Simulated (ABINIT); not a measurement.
# The band structure of SrTiO₃

Tausonite (SrTiO₃) (space group Pm3̄m, No. 221), with a = 3.905 Å. The plot shows bands calculated in ABINIT with the PBEsol functional (a plane-wave cutoff of 1034 eV). Dots are the computed points. Zero is the top of the valence band.

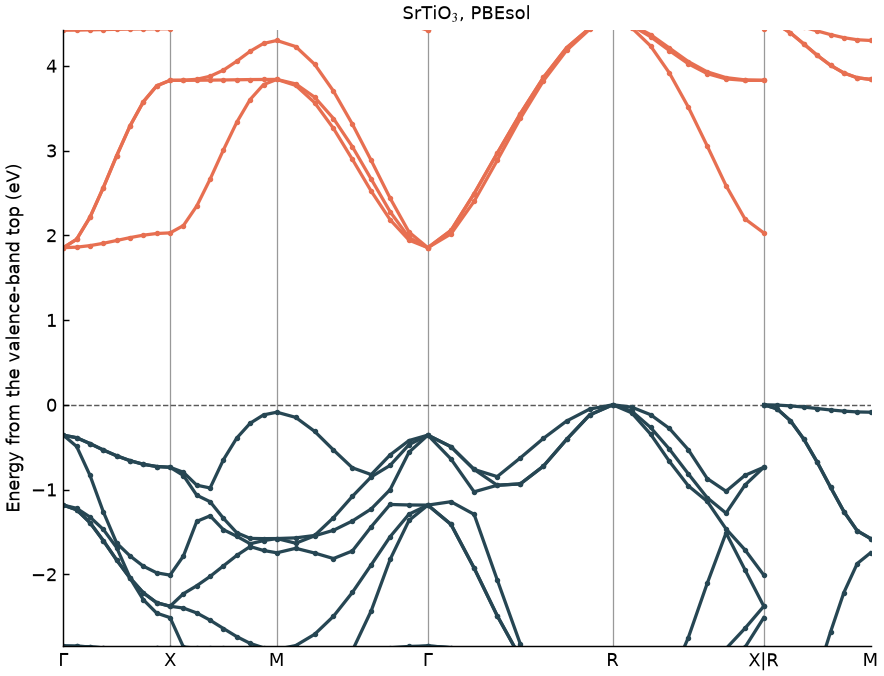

**Where on the path does the valence band peak?** At R.

**Where is the bottom of the conduction band?** At Γ.

**Is the gap on this path direct, and how large is it?** Indirect, 1.85 eV; the smallest vertical gap is 2.21 eV.

Gaps from PBEsol tend to fall short of measured ones, often by a third or more.

Measured cost of this study's runs, whether or not they are used above (ABINIT, PBEsol, SrTiO3, 5 atoms, cutoff 38 Ha), all on 4 MPI ranks of Arm Neoverse V1, shared host:

| run | k-mesh | wall time |
| --- | --- | --- |
| SCF | 6×6×6 | 38 s |
| bands | – | 41 s |

Each time is that of one step. Some steps read the files of earlier runs, which need not all be listed here.
